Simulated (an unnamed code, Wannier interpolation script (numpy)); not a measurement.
**Strain and the Hall conductivities of SnSb**

Aim: follow the Hall conductivities of SnSb as the cell is strained.

Calculated with the unnamed code; PBE, plane waves, spinors with spin–orbit coupling; Wannier interpolation.

### Step 1. Starting point

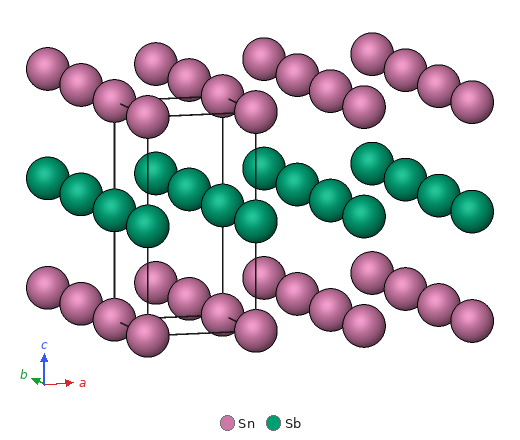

The starting structure, seen slightly off an axis (tin pink, antimony teal). 3×3×1 cells are drawn. Some periodic images of atoms are drawn too.

The cell is taken from the Materials Project. The cell comes from a database of computed structures and need not be a phase that has been made.

### Step 2. The state with spin–orbit coupling, the unnamed code

A spin Hall current needs spin–orbit coupling here, so the states are spinors from the start. The run fixes the density and the energy scale for the windows of the Wannier step. A path through the zone is solved too, as a test for the model.

input.yaml reads:

```yaml
crystal:
  lattice:
    - [3.09984644, 0.0, 0.0]
    - [0.0, 3.09984644, 0.0]
    - [0.0, 0.0, 6.06215699]
  atoms:
    - { symbol: Sn, position: [0.0, 0.0, 0.0] }
    - { symbol: Sb, position: [0.0, 0.0, 0.5] }
kpoints:
  mp_grid: { grid: [7, 7, 4] }
  band_path:
    path:
      - [0.0, 0.0, 0.0]
      - [0.0, 0.5, 0.0]
      - [0.5, 0.5, 0.0]
      - [0.0, 0.0, 0.0]
      - [0.0, 0.0, 0.5]
      - [0.0, 0.5, 0.5]
    npoints: 15
scf:
  occupations: { method: fermi_dirac, width: 0.05 }
  n_extra_bands: 9
  max_iter: 120
hamiltonian:
  xc: pbe
magnetization:
  noncollinear: true
  spin_orbit: true
output:
  write_bands: true
  eigenvalues: true
checkpoint:
  write: ck
```

Launch:

```
$ dft run input.yaml --threads 4 --pin off --max-ram 9216MiB --backend cpu --events-out ev --progress --plain --runs-dir out
```

Numbers of over 12 decimals in the logs are rounded to 6 here.

The program printed:

```text
scf.n_extra_bands = 9 over 29 filled bands (N_el = 29.0): the run solves 38 bands
Engine: dft, x86_64-unknown-linux-gnu
Pseudopotentials: kind: paw_fr
Pseudopotential: Sn, paw_fr, valence charge 14, recommended cutoff 420 eV (normal), Sn.paw#standard-fr
Pseudopotential: Sb, paw_fr, valence charge 15, recommended cutoff 420 eV (normal), Sb.paw#standard-fr
Functional definition: PBE
[...]
k-point 0: bands = [... 25 lower, 4.8020, 13.3266, 13.3266, 14.0395, 14.0395, 14.8594, 14.8594, 16.5120, ... 5 higher]
  k-point 1: bands = [... 25 lower, 6.2004, 12.2307, 12.2307, 13.6569, 13.6569, 14.2188, 14.2188, 16.0970, ... 5 higher]
  k-point 2: bands = [... 25 lower, 8.6809, 9.2864, 9.2864, 13.8129, 13.8129, 14.4618, 14.4618, 15.6735, ... 5 higher]
  k-point 29: bands = [... 25 lower, 7.3283, 7.8048, 7.8048, 8.7223, 8.7223, 9.1667, 9.1667, 13.1647, ... 5 higher]
[key lines of the parts left out:]
SCF converged after 8 iterations
Magnetization: |M| = 0.0000 μB,  M = (+0.0000, +0.0000, +0.0000) μB
Free energy (F): -12513.182283 eV
Fermi energy:    9.964889 eV
```

Elapsed: 5.2 s, on 4 threads of Intel Xeon Platinum 8488C (Sapphire Rapids), shared host; peak memory 0.65 GiB; 19 s of CPU time.

Numbers from this step:

* Fermi energy: 9.965 eV

The run, held to time reversal, converged; its Fermi energy lies at 9.96 eV on this program's zero.

### Step 3. Wannier functions

Hall sums need up to millions of k-points, far too many to solve directly. Wannier functions carry the Hamiltonian from a coarse mesh to any point. States in the frozen window are kept exactly on the mesh, and the wide outer window gives the s and p orbitals states to project on.

Trial orbitals: Sn 5s, Sn 5p, Sb 5s and Sb 5p (16 spinor functions). The windows are counted from the Fermi energy of the run before: outer to 12.3 eV above it, frozen to 1.5 eV.

input.yaml, the sections that differ from step 2:

```yaml
kpoints:
  mp_grid: { grid: [7, 7, 4] }
checkpoint:
  read: ck
output:
  wannier:
    kmesh: [5, 5, 3]
    projections:
      - { species: Sn, l: s, shell: 5 }
      - { species: Sn, l: p, shell: 5 }
      - { species: Sb, l: s, shell: 5 }
      - { species: Sb, l: p, shell: 5 }
    seedname: w
    disentanglement: { window: [-2.03, 22.28], frozen_window: [-2.03, 11.47] }
# crystal, scf, hamiltonian, magnetization: as in step 2
```

The program printed:

```text
[...]
Crystal: 2 atoms, lattice volume = 58.252 Å³
Basis set: ecut = 420 eV, 1165 PW (Γ)
Bands: 38, of which v1, the nominal top of the filled ones, is band 29 counted from 1 (28 counted from 0)
Symmetry: 16 space group operations + 16 with time reversal
[...]
k-points: 30 of 196
Projection manifold: j_resolved (fully-relativistic pseudo-atomic orbitals)
[...]
k-point 0: bands = [... 25 lower, 4.8020, 13.3266, 13.3266, 14.0395, 14.0395, 14.8594, 14.8594, 16.5121, ... 5 higher]
  k-point 1: bands = [... 25 lower, 6.2004, 12.2307, 12.2307, 13.6569, 13.6569, 14.2189, 14.2189, 16.0971, ... 5 higher]
  k-point 2: bands = [... 25 lower, 8.6809, 9.2864, 9.2864, 13.8130, 13.8130, 14.4619, 14.4619, 15.6735, ... 5 higher]
  k-point 29: bands = [... 25 lower, 7.3283, 7.8048, 7.8048, 8.7224, 8.7224, 9.1668, 9.1668, 13.1647, ... 5 higher]
[key lines of the parts left out:]
SCF converged after 3 iterations
Magnetization: |M| = 0.0000 μB,  M = (+0.0000, +0.0000, +0.0000) μB
Free energy (F): -12513.182283 eV
Fermi energy:    9.964922 eV
```

The job ended after 8.1 s (4 threads; peak memory 0.69 GiB).

The run warns that some states missed the solver's threshold; the test on the path below shows whether that reached the model.

The run wrote the overlaps, projections and energies for the next step.

### Step 4. Berry-phase sums

The spin Berry curvature peaks sharply where spin–orbit coupling splits states near the Fermi energy, so the sum is repeated on finer meshes, and a temperature smooths the occupation step.

A script picks the subspace from the projections, lowers the spread by a short descent, and takes spin and orbital operators from the orthonormalised projections. Pairs of states closer than 0.02 eV are damped in the spin and orbital sums (the key broadening serves the optics alone). Meshes are rounded to multiples of the Wannier mesh, and the results are averaged over the point group, which imposes its zeros and equalities. The tops of the windows are set anew from the energies on the Wannier mesh. 

berry.in reads:

```
seed = w
model = projections
fermi_energy = 9.96489
temperature = 300
threads = 4
electrons = 9
meshes = 30 30 18  65 65 39  95 95 57
reduce_mesh = true
outer_window = -2.03 20.93
frozen_window = -2.03 12.90
subspace_iterations = 15
spread_steps = 150
start = atomic
broadening = 0.1
bands_file = bands.tsv
path = 0 0 0  0 0.5 0  0.5 0.5 0  0 0 0  0 0 0.5  0 0.5 0.5
check_window = 1.5
```

Launch:

```
$ python berry.py berry.in
```

The program printed:

```text
Wannier interpolation of Berry-phase quantities

 bands 50, functions 16, k-points 75 (5 5 3), neighbours 6
 states in the outer window: 20 to 28; frozen: 6 to 14
 subspace: Omega_I = 25.3490 A^2 after 15 iterations; least singular value of the projections 3.84e-01; spread descent 15 steps; share on the trial orbitals 0.9953
 total spread 36.3480 A^2
   n      centre (A)                     spread (A^2)
   1    0.0000    0.0000    0.0000     1.6521
   2    0.0000    0.0000    0.0000     1.6521
   3    0.0000    0.0000    0.0000     2.7220
   4    0.0000    0.0000    0.0000     2.7220
   5    0.0000    0.0000    0.0000     2.6231
   6    0.0000    0.0000    0.0000     2.6231
[...]
sums are averaged over 32 operations of the point group (16 with time reversal)
 Fermi level of the model for 9 electrons at 300 K: 9.8149 eV (-150 meV from the typed one)

 bands on the path within 1.5 eV of the Fermi level: miss against the run's own, r.m.s. 159.3 meV, largest 349 meV (378 levels)
 model ready after 2 s

 anomalous Hall conductivity at the Fermi level (S/cm)
   mesh            T = 0: yz          zx          xy    |  T: yz          zx          xy       seconds   points summed
   30   30   18          0.0         0.0         0.0  |         0.0         0.0         0.0       1.9     16200
   65   65   39          0.0         0.0         0.0  |         0.0         0.0         0.0       1.8     14700
   95   95   57          0.0         0.0         0.0  |         0.0         0.0         0.0       4.8     41250
 mesh 30 30 18: spin Hall z:xy x:yz y:zx    -188.5    -196.0    -233.1; orbital    -707.4    -863.3   -1025.0; Nernst   0.000   0.000   0.000
 mesh 65 65 39: spin Hall z:xy x:yz y:zx    -210.3    -211.5    -253.2; orbital    -764.3    -853.7   -1017.1; Nernst   0.000   0.000   0.000
 mesh 95 95 57: spin Hall z:xy x:yz y:zx    -205.2    -213.5    -256.1; orbital    -789.6    -856.6   -1086.9; Nernst   0.000   0.000   0.000
 largest part removed by the averaging on the shifted mesh 30 30 18 (noise of model and mesh): ahc 0, shc 45, ohc 64

 at the Fermi level, T = 300 K: states below 9.001, density of states 1.164 /eV a cell
[...]
plasma energies xx yy zz (eV):   10.092   10.092    8.858
[...]
spin Hall conductivity ((hbar/e) S/cm); rows current, columns field
   x         0.0        0.0        0.0
             0.0        0.0     -213.5
             0.0      256.1        0.0
   y         0.0        0.0      213.5
             0.0        0.0        0.0
          -256.1        0.0        0.0
   z         0.0     -205.2        0.0
           205.2        0.0        0.0
             0.0        0.0        0.0
 orbital (atom-centred) Hall conductivity ((hbar/e) S/cm); rows current, columns field
   x         0.0        0.0        0.0
             0.0        0.0     -856.6
             0.0     1086.9        0.0
   y         0.0        0.0      856.6
             0.0        0.0        0.0
         -1086.9        0.0        0.0
   z         0.0     -789.6        0.0
           789.6        0.0        0.0
             0.0        0.0        0.0
[...]
done after 11 s
```

Run time: 11 s. Hardware: 4 threads; peak memory 0.14 GiB; 39 s of CPU time.

The model misses the run's bands near the Fermi energy by more than 50 meV r.m.s. or 400 meV, so its sums are not taken as properties.

Numbers from this step:

```
least singular value of the projections            : 0.3838
miss along the path near the Fermi energy, r.m.s.  : 0.1593 eV
miss along the path near the Fermi energy, largest : 0.3491 eV
```

### Step 5. The state with spin–orbit coupling, the unnamed code

The cell is changed (volume strain -0.060, counted from the unstrained cell), and the chain is run anew.

The cell differs from the one that the last finished run ended in (a 3.100 → 3.037 Å, b 3.100 → 3.037 Å, c 6.062 → 5.938 Å).

input.yaml, the sections that differ from step 3:

```yaml
crystal:
  lattice:
    - [3.03656651, 0.0, 0.0]
    - [0.0, 3.03656651, 0.0]
    - [0.0, 0.0, 5.93840478]
  atoms:
    - { symbol: Sn, position: [0.0, 0.0, 0.0] }
    - { symbol: Sb, position: [0.0, 0.0, 0.5] }
kpoints:
  mp_grid: { grid: [7, 7, 4] }
  band_path:
    path:
      - [0.0, 0.0, 0.0]
      - [0.0, 0.5, 0.0]
      - [0.5, 0.5, 0.0]
      - [0.0, 0.0, 0.0]
      - [0.0, 0.0, 0.5]
      - [0.0, 0.5, 0.5]
    npoints: 15
output:
  write_bands: true
  eigenvalues: true
checkpoint:
  write: ck
# scf, hamiltonian, magnetization: as in step 3
```

Launch:

```
$ dft run input.yaml --threads 4 --pin off --max-ram 9216MiB --backend cpu --events-out ev --progress --plain --runs-dir out
```

The program printed:

```text
[...]
Crystal: 2 atoms, lattice volume = 54.756 Å³
Basis set: ecut = 420 eV, 1035 PW (Γ)
Bands: 38, of which v1, the nominal top of the filled ones, is band 29 counted from 1 (28 counted from 0)
Symmetry: 16 space group operations + 16 with time reversal
[...]
k-points: 30 of 196
Projection manifold: j_resolved (fully-relativistic pseudo-atomic orbitals)
[...]
k-point 0: bands = [... 25 lower, 5.3547, 14.4584, 14.4584, 15.1770, 15.1770, 16.0335, 16.0335, 17.8683, ... 5 higher]
  k-point 1: bands = [... 25 lower, 6.8938, 13.2633, 13.2633, 14.8041, 14.8041, 15.3761, 15.3761, 17.3938, ... 5 higher]
  k-point 2: bands = [... 25 lower, 9.5502, 10.1417, 10.1417, 14.9929, 14.9929, 15.6508, 15.6508, 16.9104, ... 5 higher]
  k-point 29: bands = [... 25 lower, 8.0844, 8.5957, 8.5957, 9.5555, 9.5555, 10.0463, 10.0463, 14.3954, ... 5 higher]
[key lines of the parts left out:]
SCF converged after 9 iterations
Magnetization: |M| = 0.0000 μB,  M = (+0.0000, +0.0000, +0.0000) μB
Free energy (F): -12513.116273 eV
Fermi energy:    10.929474 eV
```

Elapsed: 4.7 s, on 4 threads; peak memory 0.64 GiB; 17 s of CPU time.

Read from the output:

```yaml
fermi_energy: 10.93 eV
```

The run, held to time reversal, converged; its Fermi energy lies at 10.93 eV on this program's zero.

### Step 6. The Wannier set

The Wannier step is made anew for this run.

Trial orbitals: Sn 5s, Sn 5p, Sb 5s and Sb 5p (16 spinor functions). The windows are counted from the Fermi energy of the run before: outer to 12.7 eV above it, frozen to 1.6 eV.

input.yaml, the sections that differ from step 5:

```yaml
kpoints:
  mp_grid: { grid: [7, 7, 4] }
checkpoint:
  read: ck
output:
  wannier:
    kmesh: [5, 5, 3]
    projections:
      - { species: Sn, l: s, shell: 5 }
      - { species: Sn, l: p, shell: 5 }
      - { species: Sb, l: s, shell: 5 }
      - { species: Sb, l: p, shell: 5 }
    seedname: w
    disentanglement:
      window: [-1.55, 23.61]
      frozen_window: [-1.55, 12.57]
      conv_tol: 1.0e-07
      mix: 0.5
    minimise: true
    conv_tol: 1.0e-05
    max_iter: 1500
    write_tb: true
# crystal, scf, hamiltonian, magnetization: as in step 5
```

The program printed:

```text
[...]
Crystal: 2 atoms, lattice volume = 54.756 Å³
Basis set: ecut = 420 eV, 1035 PW (Γ)
Bands: 38, of which v1, the nominal top of the filled ones, is band 29 counted from 1 (28 counted from 0)
Symmetry: 16 space group operations + 16 with time reversal
[...]
k-points: 30 of 196
Projection manifold: j_resolved (fully-relativistic pseudo-atomic orbitals)
[...]
k-point 2: bands = [... 25 lower, 9.5502, 10.1417, 10.1417, 14.9929, 14.9929, 15.6508, 15.6508, 16.9104, ... 5 higher]
  k-point 29: bands = [... 25 lower, 8.0844, 8.5957, 8.5957, 9.5555, 9.5555, 10.0463, 10.0463, 14.3954, ... 5 higher]
Wannier search: line search 1 of at most 1500: gauge-dependent spread (as the search counts it) 10.8664637 Å², largest recent change 1.8e0 Å² and fall left 9.4e-3 Å² against conv_tol 1.0e-5 Å², 0 stops escaped
[key lines of the parts left out:]
SCF converged after 3 iterations
Magnetization: |M| = 0.0000 μB,  M = (+0.0000, +0.0000, +0.0000) μB
Free energy (F): -12513.116273 eV
Fermi energy:    10.929466 eV
```

It took 8.4 s on 4 threads; peak memory 0.68 GiB.

Numbers from this step:

- gauge-invariant spread: 25.13 Å²
- total spread: 31.36 Å²
- line searches of the spread: 41
- subspace iterations: 35
- mean miss of frozen states between mesh points: 0.009045 eV

The run warns that some states missed the solver's threshold; the test on the path below shows whether that reached the model.

### Step 7. Berry-phase sums

The script again builds its own model from the overlaps and sums it.

berry.in reads:

```
seed = w
model = projections
fermi_energy = 10.92947
temperature = 300
threads = 4
electrons = 9
meshes = 30 30 18  65 65 39  100 100 60
reduce_mesh = true
outer_window = -1.55 22.02
frozen_window = -1.55 13.93
subspace_iterations = 15
spread_steps = 150
start = atomic
broadening = 0.2
bands_file = bands.tsv
path = 0 0 0  0 0.5 0  0.5 0.5 0  0 0 0  0 0 0.5  0 0.5 0.5
check_window = 1.5
```

Launch:

```
$ python berry.py berry.in
```

The program printed:

```text
Wannier interpolation of Berry-phase quantities

 bands 50, functions 16, k-points 75 (5 5 3), neighbours 6
 states in the outer window: 20 to 28; frozen: 6 to 14
 subspace: Omega_I = 27.5835 A^2 after 15 iterations; least singular value of the projections 1.17e-02; spread descent 150 steps; share on the trial orbitals 0.9879
 total spread 39.7056 A^2
   n      centre (A)                     spread (A^2)
   1   -0.0003    0.0003    0.0000     1.6710
   2    0.0003   -0.0003    0.0000     1.6710
   3    0.0006   -0.0006    0.0000     2.7838
   4   -0.0006    0.0006    0.0000     2.7838
   5    0.0004    0.0032    0.0000     3.3150
   6   -0.0004   -0.0032    0.0000     3.3150
[...]
sums are averaged over 32 operations of the point group (16 with time reversal)
 Fermi level of the model for 9 electrons at 300 K: 10.7497 eV (-180 meV from the typed one)

 bands on the path within 1.5 eV of the Fermi level: miss against the run's own, r.m.s. 233.9 meV, largest 883 meV (344 levels)
 model ready after 4 s

 anomalous Hall conductivity at the Fermi level (S/cm)
   mesh            T = 0: yz          zx          xy    |  T: yz          zx          xy       seconds   points summed
   30   30   18          0.0         0.0         0.0  |         0.0         0.0         0.0       2.0     16200
   65   65   39          0.0         0.0         0.0  |         0.0         0.0         0.0       1.8     14700
  100  100   60          0.0         0.0         0.0  |         0.0         0.0         0.0       6.2     54450
 mesh 30 30 18: spin Hall z:xy x:yz y:zx    -389.3    -279.1    -288.3; orbital   -1039.1   -1005.8   -1286.9; Nernst   0.000   0.000   0.000
 mesh 65 65 39: spin Hall z:xy x:yz y:zx    -418.0    -289.7    -308.5; orbital   -1170.6    -984.0   -1358.5; Nernst   0.000   0.000   0.000
 mesh 100 100 60: spin Hall z:xy x:yz y:zx    -417.7    -286.9    -304.4; orbital   -1147.7    -984.6   -1345.2; Nernst   0.000   0.000   0.000
 largest part removed by the averaging on the shifted mesh 30 30 18 (noise of model and mesh): ahc 0, shc 40, ohc 51

 at the Fermi level, T = 300 K: states below 9.001, density of states 1.048 /eV a cell
[...]
plasma energies xx yy zz (eV):   10.479   10.479    9.329
[...]
spin Hall conductivity ((hbar/e) S/cm); rows current, columns field
   x         0.0        0.0        0.0
             0.0        0.0     -286.9
             0.0      304.4        0.0
   y         0.0        0.0      286.9
             0.0        0.0        0.0
          -304.4        0.0        0.0
   z         0.0     -417.7        0.0
           417.7        0.0        0.0
             0.0        0.0        0.0
 orbital (atom-centred) Hall conductivity ((hbar/e) S/cm); rows current, columns field
   x         0.0        0.0        0.0
             0.0        0.0     -984.6
             0.0     1345.2        0.0
   y         0.0        0.0      984.6
             0.0        0.0        0.0
         -1345.2        0.0        0.0
   z         0.0    -1147.7        0.0
          1147.7        0.0        0.0
             0.0        0.0        0.0
[...]
done after 14 s
```

Run time: 14 s. Hardware: 4 threads; peak memory 0.14 GiB.

The model misses the run's bands near the Fermi energy by more than 50 meV r.m.s. or 400 meV, so its sums are not taken as properties.

Numbers from this step:

```
least singular value of the projections            : 0.01168
miss along the path near the Fermi energy, r.m.s.  : 0.2339 eV
miss along the path near the Fermi energy, largest : 0.8832 eV
```

### Step 8. Self-consistent run, the unnamed code

The cell is changed (axial strain +0.040, counted from the unstrained cell), and the chain is run anew.

The cell differs from the one that the last finished run ended in (c 5.938 → 6.305 Å; other edges change by under 0.2 %).

input.yaml, the sections that differ from step 6:

```yaml
crystal:
  lattice:
    - [3.03964952, 0.0, 0.0]
    - [0.0, 3.03964952, 0.0]
    - [0.0, 0.0, 6.30464327]
  atoms:
    - { symbol: Sn, position: [0.0, 0.0, 0.0] }
    - { symbol: Sb, position: [0.0, 0.0, 0.5] }
kpoints:
  mp_grid: { grid: [7, 7, 4] }
  band_path:
    path:
      - [0.0, 0.0, 0.0]
      - [0.0, 0.5, 0.0]
      - [0.5, 0.5, 0.0]
      - [0.0, 0.0, 0.0]
      - [0.0, 0.0, 0.5]
      - [0.0, 0.5, 0.5]
    npoints: 15
output:
  write_bands: true
  eigenvalues: true
checkpoint:
  write: ck
# scf, hamiltonian, magnetization: as in step 6
```

Launch:

```
$ dft run input.yaml --threads 4 --pin off --max-ram 9216MiB --backend cpu --events-out ev --progress --plain --runs-dir out
```

The program printed:

```text
[...]
Crystal: 2 atoms, lattice volume = 58.252 Å³
Basis set: ecut = 420 eV, 1117 PW (Γ)
Bands: 38, of which v1, the nominal top of the filled ones, is band 29 counted from 1 (28 counted from 0)
Symmetry: 16 space group operations + 16 with time reversal
[...]
k-points: 30 of 196
Projection manifold: j_resolved (fully-relativistic pseudo-atomic orbitals)
[...]
k-point 0: bands = [... 25 lower, 4.8553, 13.3557, 13.3557, 14.1665, 14.1665, 14.5489, 14.5489, 16.7517, ... 5 higher]
  k-point 1: bands = [... 25 lower, 5.9887, 11.4060, 11.4060, 14.0598, 14.0598, 14.6826, 14.6826, 16.4520, ... 5 higher]
  k-point 2: bands = [... 25 lower, 8.1124, 8.7797, 8.7797, 14.1802, 14.1802, 14.8505, 14.8505, 16.1512, ... 5 higher]
  k-point 29: bands = [... 25 lower, 7.2887, 7.8202, 7.8202, 8.8049, 8.8049, 9.3452, 9.3452, 12.9105, ... 5 higher]
[key lines of the parts left out:]
SCF converged after 8 iterations
Magnetization: |M| = 0.0000 μB,  M = (+0.0000, +0.0000, +0.0000) μB
Free energy (F): -12513.149966 eV
Fermi energy:    10.110445 eV
```

Wall time 5.1 s (4 threads); peak memory 0.65 GiB; 19 s of CPU time.

Read from the output:

| Property | Result |
| --- | --- |
| Fermi energy | 10.11 eV |

The run, held to time reversal, converged; its Fermi energy lies at 10.11 eV on this program's zero.

(Part 1 of 2 ends here.)

[Logs and program files are shortened in this print: banners, set-up blocks, solver, clock and traceback lines can be left out without a mark of their own.]

[Logs are printed without paths, hosts, clocks, repeated set-up lines and the standing remarks that a program may print on its own settings, such as how far it seeks lower states.]

[Hosts, paths, dates, database ids (printed as entryN), source tags and the programs' standing remarks are cut or masked in the printed files.]

[Where a cell is said to come from a database of computed structures, the database is the Materials Project.]

[Lattice constants of own cells that a recipe calls measured were typed without a cited source.]
